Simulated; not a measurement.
**BP: normal modes**

The task, for BP: compute the harmonic modes.

Program: an electronic-structure code. Level of theory: DFT PBE, scalar-relativistic, plane waves, PAW. These are calculated values, not measurements.

3 further runs of the same task are left out: 1 that didn't finish, 2 set aside as unsound or not needed.

## (1) Starting point

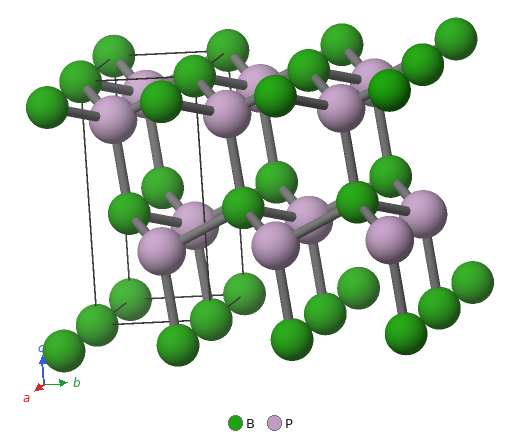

The starting structure, seen slightly off an axis (boron green, phosphorus pink). 2×3×1 cells are drawn. Atoms on the faces are drawn again on the opposite ones.

Structure file:

```cif
data_structure
_symmetry_space_group_name_H-M 'P 1'
_symmetry_Int_Tables_number 1
_cell_length_a 3.2161
_cell_length_b 3.2161
_cell_length_c 5.5705
_cell_angle_alpha 73.221
_cell_angle_beta 73.221
_cell_angle_gamma 60.000
_cell_volume 47.05
loop_
_atom_site_label
_atom_site_type_symbol
_atom_site_fract_x
_atom_site_fract_y
_atom_site_fract_z
_atom_site_occupancy
B1 B 0.00000 0.00000 0.00000 1
B2 B 0.50000 0.50000 0.50000 1
P1 P 0.37500 0.37500 0.87500 1
P2 P 0.87500 0.87500 0.37500 1
```

It is built from the cell relaxed beforehand with the same method (11.76 Å³/atom).

## (2) The reference: the undisturbed cell on the scan's mesh

input.yaml reads:

```yaml
crystal:
  lattice:
    - [0.0, -2.2741518596, -2.2741518596]
    - [-2.2741518596, 0.0, -2.2741518596]
    - [2.2741518596, 2.2741518596, -4.5483037191]
  atoms:
    - { symbol: B, position: [0.0, 0.0, 0.0] }
    - { symbol: B, position: [0.5, 0.5, 0.5] }
    - { symbol: P, position: [0.375, 0.375, 0.875] }
    - { symbol: P, position: [0.875, 0.875, 0.375] }
basis:
  ecutwfc: 420
kpoints:
  mp_grid: { grid: [12, 12, 10] }
hamiltonian:
  xc: pbe
scf:
  occupations: { method: gaussian, width: 0.05 }
output:
  forces: true
  stress: true
  eigenvalues: true
  write_density: true
  write_potential: true
  elf: true
  volumetric_format: npy
```

On the command line:

```bash
> dft run input.yaml --threads 2 --pin off --max-ram 5120MiB --backend cpu --events-out ev --progress --plain --runs-dir out
```

The log of the run:

```text
Warning: crystal.symmetry: narrowed to the stabiliser of the k-point mesh — unitary ops 12 → 4; excluded 8 operations that carry a point of the 12×12×10 mesh (shift [0, 0, 0]) off the mesh (the run samples exactly the mesh kpoints.mp_grid names, as under crystal.symmetry.detect: false, and its converged state has the mesh's symmetry, not the crystal's; ε∞, the Born charges and the force constants of a linear response (`dielectric:` by the response, `phonons.method: dfpt`) are averaged over those of the crystal's operations that the state keeps within a tolerance, where `mesh_tensors`, `unaveraged_element` or `gamma_mean_max_change_ev_ang2` stands beside them; a row that `dielectric.field_direction` solves alone is averaged likewise, with nothing beside; a Γ-centred mesh of equal divisions is mapped onto itself by every operation and keeps the whole group, as does a half-shifted one under kpoints.further_shifts: images)
Warning: RAYON_NUM_THREADS=2 ignored (pool sized by the plan → 2); use --threads N
Engine: dft, x86_64-unknown-linux-gnu
Pseudopotentials: kind: paw
Pseudopotential: B, paw, valence charge 3, recommended cutoff 420 eV (normal), B.paw
Pseudopotential: P, paw, valence charge 5, recommended cutoff 420 eV (normal), P.paw
Functional definition: PBE
  parameter kappa = 0.804
  parameter beta = 0.06672455060314922
  exchange = pbe_x(kappa = kappa, mu = beta*pi^2/3)
  correlation = pbe_c(beta = beta)
Crystal: 4 atoms, lattice volume = 47.046 Å³
Basis set: ecut = 420 eV, 923 PW (Γ), exchange–correlation on 48×48×80 points (8 copies of the dense FFT grid, shifted against one another)
Bands: 12, of which v1, the nominal top of the filled ones, is band 8 counted from 1 (7 counted from 0)
Symmetry: 4 space group operations
k-points: 398 of 1440 (time reversal used)
Non-local potential: B, projectors of the file, l = 0: 2, l = 1: 2, l = 2: 1
Non-local potential: P, projectors of the file, l = 0: 2, l = 1: 2, l = 2: 2
PAW form: soft (Blöchl's): semilocal exchange-correlation on the pseudo side does not see the compensation charge
PAW one-centre angular grid: B, 110 points (default); XC on 64 Gauss nodes
PAW one-centre angular grid: P, 110 points (default); XC on 64 Gauss nodes
Initial density: superposition of atomic densities (neutral atoms: chi_scale 0, normalization atom), corrected by the library's trained network
Initial wavefunctions: pseudopotential atomic-orbital guess
Functional: x = pbe(κ = 0.804, μ = 0.2195149727645171), c = pbe(β = 0.06672455060314922)
SCF iter   1: F=—  HF=-1824.893937 eV  |F-HF|=—  |Δ(HF+E_count)|=         —  Δρ=1.40e-3  dr2=7.13e-4  ethr=1.77e-3  ⟨swp⟩=6.1  Hψ=35127  notcnv=0
preconditioner: auto → none  [insulator: Δε(μ)=1.249 eV  Ē_g=10.780 eV  σ=0.050 eV  W_gap=1.00  n_scr=2 (ndim 8)  ℏωp=21.7 eV  f_vac=0.000  D(μ)=0.00/eV (n_scr^D=0)  ε∞_Penn≈5.0]
SCF iter   2: F=—  HF=-1824.894549 eV  |F-HF|=—  |Δ(HF+E_count)|=   6.11e-4  Δρ=6.54e-4  dr2=1.47e-4  ethr=4.46e-6  ⟨swp⟩=2.1  Hψ=11639  notcnv=0
SCF iter   3: F=—  HF=-1824.894552 eV  |F-HF|=—  |Δ(HF+E_count)|=   3.29e-6  Δρ=3.22e-4  dr2=1.41e-5  ethr=9.17e-7  ⟨swp⟩=2.9  Hψ=8049  notcnv=0
SCF iter   4: F=—  HF=-1824.894592 eV  |F-HF|=—  |Δ(HF+E_count)|=   3.97e-5  Δρ=6.18e-5  dr2=1.80e-6  ethr=8.82e-8  ⟨swp⟩=2.0  Hψ=7963  notcnv=0
iter 5 did not close the SCF: its close was put off for the readings that it lacked (scf_convergence_deferred on its scf_iter line)
SCF iter   5: F=-1824.894591 eV  HF=-1824.894592 eV  |F-HF|=1.79e-9  |Δ(HF+E_count)|=   3.46e-8  Δρ=6.43e-6  dr2=1.52e-8  ethr=1.13e-8  ⟨swp⟩=2.3  Hψ=7829  notcnv=0
SCF iter   6: F=-1824.894592 eV  HF=-1824.894592 eV  |F-HF|=3.32e-10  |Δ(HF+E_count)|=   8.59e-9  Δρ=1.46e-6  dr2=9.05e-10  ethr=9.51e-11  ⟨swp⟩=7.2  Hψ=36008  notcnv=0
SCF 1 converged in 6 iterations: F = -1824.894592 eV  dr2 = 9.05e-10
SCF converged after 6 iterations
Free energy (F): -1824.894592 eV
Harris-Foulkes:  -1824.894592 eV  (|F-HF|=3.32e-10)
Internal energy: -1824.894592 eV  (E = F + TS)
E sigma→0 (E₀):  -1824.894592 eV
Fermi energy:    9.797771 eV
--- Per-component energies (eV) ---
  E_band       = 43.299613
  E_kinetic    = 242.711756
  E_local      = -136.777021  (includes V_loc(G=0)·N_el)
  E_nonlocal   = 89.966669
  E_hartree    = 34.274279
  E_xc         = -189.489446
  E_vxc        = -200.765001  (∫ρ·V_xc dr)
  E_paw        = -1295.891298  (= ΣΔE_a)
  E_vpaw       = -20.385423  (= ΣTr[D̂ρ^β])
  E_aug_tail   = 0.000001  (compensation charges beyond the density's cutoff)
  E_ewald      = -569.689532
  E_smearing   = -0.000000  (= −TS)
  E_closure    = -0.000000  (closes the sum)
  Σ components = -1824.894592   (vs F -1824.894592, Δ=0.00e0)
--- Forces (eV/Å), atoms counted from 1 ---
  atom   1  B     -0.00003033    -0.00003033     0.00002737
  atom   2  B     -0.00003033    -0.00003033     0.00002737
  atom   3  P      0.00002948     0.00002948    -0.00002641
  atom   4  P      0.00002948     0.00002948    -0.00002641
  max |Σ_I F_I| component: 1.92e-6 eV/Å
--- Stress (GPa, compression-positive) ---
        0.011205      -0.000564       0.000528
       -0.000564       0.011205       0.000528
        0.000528       0.000528       0.011207
  P = ⅓ Tr σ = 0.0112 GPa (0.112 kbar)
--- Band table (eV; the first three rows and the last of 398) ---
  k-point 0: bands = ["-6.2247", "-2.9274", "0.1883", "7.4232", "7.4232", "9.1715", "9.1715", "9.1715", "12.5656", "12.5656", "12.5656", "12.9077"]
  k-point 1: bands = ["-6.1798", "-3.1347", "0.4767", "7.4494", "7.4494", "8.7872", "9.0897", "9.0897", "12.6781", "12.6781", "12.7273", "12.9194"]
  k-point 2: bands = ["-6.0456", "-3.6052", "1.1894", "7.5276", "7.5276", "7.8763", "8.8791", "8.8791", "12.9536", "12.9697", "12.9697", "12.9918"]
  k-point 397: bands = ["-2.5292", "-2.5292", "1.5062", "1.5062", "4.4242", "4.4242", "6.0040", "6.0040", "11.7083", "11.7083", "15.5754", "15.5754"]
```

Wall time 8.2 s (2 threads of Intel Xeon Platinum 8559C (Emerald Rapids), shared host); peak memory 0.6 GiB.

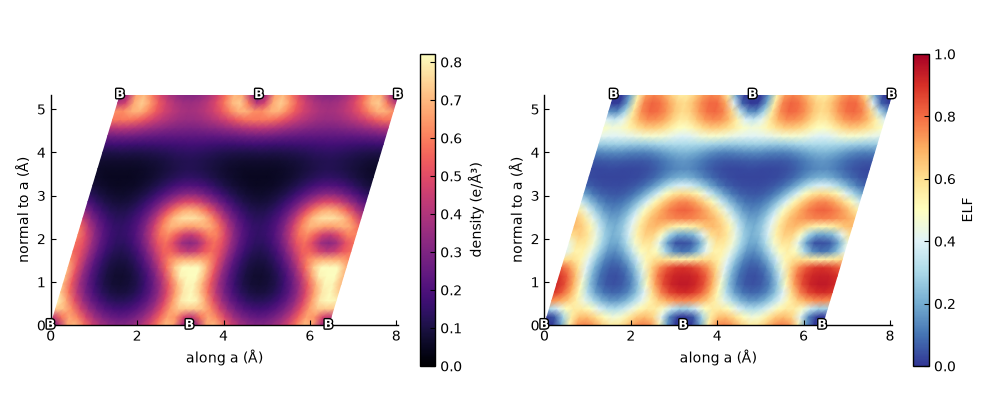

Density (left) and ELF (right) in a lattice plane of the grid's cell (edges 3.22 and 5.57 Å, at 0.000 of the third edge), which holds B. Only atoms in the plane are labelled. Both are smooth fields of the valence electrons: close to the nuclei they are not physical.

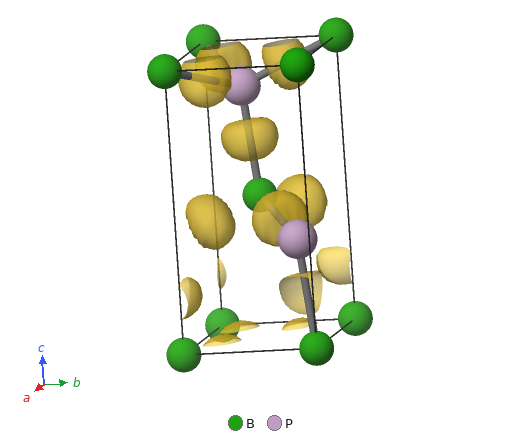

Surface of ELF = 0.85, drawn in one cell.

The highest ELF values outside the cores: 0.96 on the B–P line, 0.9 Å from B.

The cell is repeated 2 times, 4 atoms in all. The reference gives a free energy of -1824.8946 eV, pressure 0.01 GPa, largest force 0.000 eV/Å and gap on the mesh 1.25 eV.

## (3) Changed: ecutwfc 450 eV

Changes to input.yaml since step 2:

```diff
@@ -11,3 +11,3 @@
 basis:
-  ecutwfc: 420
+  ecutwfc: "450 eV"
 kpoints:
@@ -20,7 +20,3 @@
   forces: true
+  eigenvalues: true
   stress: true
-  eigenvalues: true
-  write_density: true
-  write_potential: true
-  elf: true
-  volumetric_format: npy
```

On the command line:

```bash
> dft run input.yaml --threads 2 --pin off --max-ram 5120MiB --backend cpu --events-out ev --progress --plain --runs-dir out
```

The log of the run:

```text
Warning: crystal.symmetry: narrowed to the stabiliser of the k-point mesh — unitary ops 12 → 4; excluded 8 operations that carry a point of the 12×12×10 mesh (shift [0, 0, 0]) off the mesh (the run samples exactly the mesh kpoints.mp_grid names, as under crystal.symmetry.detect: false, and its converged state has the mesh's symmetry, not the crystal's; ε∞, the Born charges and the force constants of a linear response (`dielectric:` by the response, `phonons.method: dfpt`) are averaged over those of the crystal's operations that the state keeps within a tolerance, where `mesh_tensors`, `unaveraged_element` or `gamma_mean_max_change_ev_ang2` stands beside them; a row that `dielectric.field_direction` solves alone is averaged likewise, with nothing beside; a Γ-centred mesh of equal divisions is mapped onto itself by every operation and keeps the whole group, as does a half-shifted one under kpoints.further_shifts: images)
Warning: RAYON_NUM_THREADS=2 ignored (pool sized by the plan → 2); use --threads N
[... 9 set-up lines as earlier in the session ...]
Crystal: 4 atoms, lattice volume = 47.046 Å³
Basis set: ecut = 450 eV, 1033 PW (Γ), exchange–correlation on 48×48×80 points (8 copies of the dense FFT grid, shifted against one another)
Bands: 12, of which v1, the nominal top of the filled ones, is band 8 counted from 1 (7 counted from 0)
[... 1 set-up line as earlier in the session ...]
k-points: 398 of 1440 (time reversal used)
[... 8 set-up lines as earlier in the session ...]
SCF iter   1: F=—  HF=-1824.896374 eV  |F-HF|=—  |Δ(HF+E_count)|=         —  Δρ=1.38e-3  dr2=6.98e-4  ethr=1.77e-3  ⟨swp⟩=6.1  Hψ=35162  notcnv=0
preconditioner: auto → none  [insulator: Δε(μ)=1.249 eV  Ē_g=10.780 eV  σ=0.050 eV  W_gap=1.00  n_scr=2 (ndim 8)  ℏωp=21.7 eV  f_vac=0.000  D(μ)=0.00/eV (n_scr^D=0)  ε∞_Penn≈5.0]
SCF iter   2: F=—  HF=-1824.896979 eV  |F-HF|=—  |Δ(HF+E_count)|=   6.05e-4  Δρ=6.32e-4  dr2=1.41e-4  ethr=4.36e-6  ⟨swp⟩=2.1  Hψ=11637  notcnv=0
SCF iter   3: F=—  HF=-1824.896979 eV  |F-HF|=—  |Δ(HF+E_count)|=   1.89e-7  Δρ=3.08e-4  dr2=1.32e-5  ethr=8.80e-7  ⟨swp⟩=2.9  Hψ=8056  notcnv=0
SCF iter   4: F=—  HF=-1824.897016 eV  |F-HF|=—  |Δ(HF+E_count)|=   3.72e-5  Δρ=6.19e-5  dr2=1.82e-6  ethr=8.25e-8  ⟨swp⟩=2.0  Hψ=7960  notcnv=0
iter 5 did not close the SCF: its close was put off for the readings that it lacked (scf_convergence_deferred on its scf_iter line)
SCF iter   5: F=-1824.897016 eV  HF=-1824.897016 eV  |F-HF|=6.41e-11  |Δ(HF+E_count)|=   5.08e-8  Δρ=5.95e-6  dr2=1.24e-8  ethr=1.14e-8  ⟨swp⟩=2.3  Hψ=7838  notcnv=0
SCF iter   6: F=-1824.897016 eV  HF=-1824.897016 eV  |F-HF|=2.26e-10  |Δ(HF+E_count)|=   9.40e-9  Δρ=1.35e-6  dr2=7.54e-10  ethr=7.78e-11  ⟨swp⟩=3.4  Hψ=25652  notcnv=0
SCF 1 converged in 6 iterations: F = -1824.897016 eV  dr2 = 7.54e-10
SCF converged after 6 iterations
Free energy (F): -1824.897016 eV
Harris-Foulkes:  -1824.897016 eV  (|F-HF|=2.26e-10)
Internal energy: -1824.897016 eV  (E = F + TS)
E sigma→0 (E₀):  -1824.897016 eV
Fermi energy:    9.797624 eV
--- Per-component energies (eV) ---
  E_band       = 43.298797
  E_kinetic    = 242.700937
  E_local      = -136.780413  (includes V_loc(G=0)·N_el)
  E_nonlocal   = 89.979469
  E_hartree    = 34.274253
  E_xc         = -189.486008
  E_vxc        = -200.759969  (∫ρ·V_xc dr)
  E_paw        = -1295.895722  (= ΣΔE_a)
  E_vpaw       = -20.389804  (= ΣTr[D̂ρ^β])
  E_aug_tail   = 0.000001  (compensation charges beyond the density's cutoff)
  E_ewald      = -569.689532
  E_smearing   = -0.000000  (= −TS)
  E_closure    = -0.000000  (closes the sum)
  Σ components = -1824.897016   (vs F -1824.897016, Δ=0.00e0)
--- Forces (eV/Å), atoms counted from 1 ---
  atom   1  B     -0.00003069    -0.00003069     0.00003094
  atom   2  B     -0.00003069    -0.00003069     0.00003094
  atom   3  P      0.00002996     0.00002996    -0.00003034
  atom   4  P      0.00002996     0.00002996    -0.00003034
  max |Σ_I F_I| component: 1.46e-6 eV/Å
--- Stress (GPa, compression-positive) ---
        0.003153      -0.000565       0.000568
       -0.000565       0.003153       0.000568
        0.000568       0.000568       0.003158
  P = ⅓ Tr σ = 0.0032 GPa (0.032 kbar)
--- Band table (eV; the first three rows and the last of 398) ---
  k-point 0: bands = ["-6.2246", "-2.9274", "0.1883", "7.4232", "7.4232", "9.1712", "9.1712", "9.1712", "12.5654", "12.5654", "12.5654", "12.9078"]
  k-point 1: bands = ["-6.1798", "-3.1347", "0.4767", "7.4493", "7.4493", "8.7870", "9.0894", "9.0894", "12.6779", "12.6779", "12.7271", "12.9194"]
  k-point 2: bands = ["-6.0456", "-3.6052", "1.1894", "7.5276", "7.5276", "7.8762", "8.8789", "8.8789", "12.9536", "12.9696", "12.9696", "12.9917"]
  k-point 397: bands = ["-2.5292", "-2.5292", "1.5063", "1.5063", "4.4241", "4.4241", "6.0039", "6.0039", "11.7083", "11.7083", "15.5753", "15.5753"]
```

Run time: 6.3 s. Hardware: 2 threads of Intel Xeon Platinum 8559C (Emerald Rapids), shared host; peak memory 0.62 GiB.

| run | ending | energy change | pressure (GPa) | gap (eV) | force (eV/Å) | cycles | time |
| --- | --- | --- | --- | --- | --- | --- | --- |
| step 2 | converged | 0 | 0.0 | 1.25 | 0.00 | 6 | 8.2 s |
| variant | converged | -0.6 meV/atom | 0.0 | 1.25 | 0.00 | 6 | 6.3 s |

Changing the cutoff moves the energy by -0.6 meV/atom. More plane waves (450 against 420 eV) lower the energy, so the reference carries at least that much basis error.

## (4) Zone-centre phonons by finite displacements

Changes to input.yaml since step 2:

```diff
@@ -19,8 +19,8 @@
 output:
-  forces: true
-  stress: true
   eigenvalues: true
-  write_density: true
-  write_potential: true
-  elf: true
-  volumetric_format: npy
+phonons:
+  method: fd
+  supercell: [1, 1, 1]
+  amplitude: 0.02
+  eigenvectors: true
+  dielectric: false
```

On the command line:

```bash
> dft run input.yaml --threads 2 --pin off --max-ram 5120MiB --backend cpu --events-out ev --progress --plain --runs-dir out
```

The log of the run (excerpt; [...] marks lines left out):

```text
Warning: crystal.symmetry: narrowed to the stabiliser of the k-point mesh — unitary ops 12 → 4; excluded 8 operations that carry a point of the 12×12×10 mesh (shift [0, 0, 0]) off the mesh (the run samples exactly the mesh kpoints.mp_grid names, as under crystal.symmetry.detect: false, [...]
Warning: RAYON_NUM_THREADS=2 ignored (pool sized by the plan → 2); use --threads N
[...]
[... 4 set-up lines as earlier in the session ...]
[...]
Crystal: 4 atoms, lattice volume = 47.046 Å³
Basis set: ecut = 420 eV, 923 PW (Γ), exchange–correlation on 48×48×80 points (8 copies of the dense FFT grid, shifted against one another)
Bands: 12, of which v1, the nominal top of the filled ones, is band 8 counted from 1 (7 counted from 0)
[... 1 set-up line as earlier in the session ...]
k-points: 398 of 1440 (time reversal used)
[...]
  atom   1  B     -0.00003034    -0.00003034     0.00002737
  atom   2  B     -0.00003034    -0.00003034     0.00002737
  atom   3  P      0.00002948     0.00002948    -0.00002641
  atom   4  P      0.00002948     0.00002948    -0.00002641
[...]
--- Band table (eV; the first three rows and the last of 398) ---
  k-point 0: bands = ["-6.2247", "-2.9274", "0.1883", "7.4232", "7.4232", "9.1715", "9.1715", "9.1715", "12.5656", "12.5656", "12.5656", "12.9077"]
[...]
--- Phonons: 8 displaced members + reference (amplitude 0.02 Å, Σ member SCF iterations 56) ---
  symmetry images taken by strict's conditions (phonons.symmetry_images: auto; settled by no image being taken that strict refuses)
  ASR residual: 1.074e-4 → 0.000e0 eV/Å²; symmetrization residual: 1.139e-4 eV/Å²
  largest component of a force at the reference: 3.0e-5 eV/Å
  ASR residual per site (eV/Å²): 6.68e-5 6.68e-5 1.07e-4 1.07e-4
  Γ frequencies (cm⁻¹): 0.00 0.00 0.00 224.47 224.47 505.56 751.18 757.26 757.26 799.45 799.45 799.48
  density of states and harmonic sums: on the 22×22×12 q-mesh, interpolated from the force constants of a 1×1×1 supercell (no non-analytic term)
  largest difference from the sums on the solved wave vectors: F 1.91e-1 eV, S 4.49e-4 and C_V 2.58e-4 eV/K
[...]
```

Run time: 65 s. Hardware: 2 threads of Intel Xeon Platinum 8559C (Emerald Rapids), shared host; peak memory 0.9 GiB.

The modes, lowest first (cm⁻¹, without the LO–TO term): 1: 0, 2: 0, 3: 0, 4: 224, 5: 224, 6: 506, 7: 751, 8: 757, 9: 757, 10: 799, 11: 799, 12: 799. The cell doubles the primitive one, so its zone centre also holds the primitive cell's point q = (0, 0, 1/2). Three modes near zero are the rigid translations.

## (5) What came out

```
                                        quantity                  value
                                           modes  12 from 0 to 799 cm⁻¹
step 3, run with ecutwfc 450 eV (against step 2)          -0.6 meV/atom
```

What this shows: No mode of this cell is imaginary beyond 10 cm⁻¹; other wave vectors were not probed.
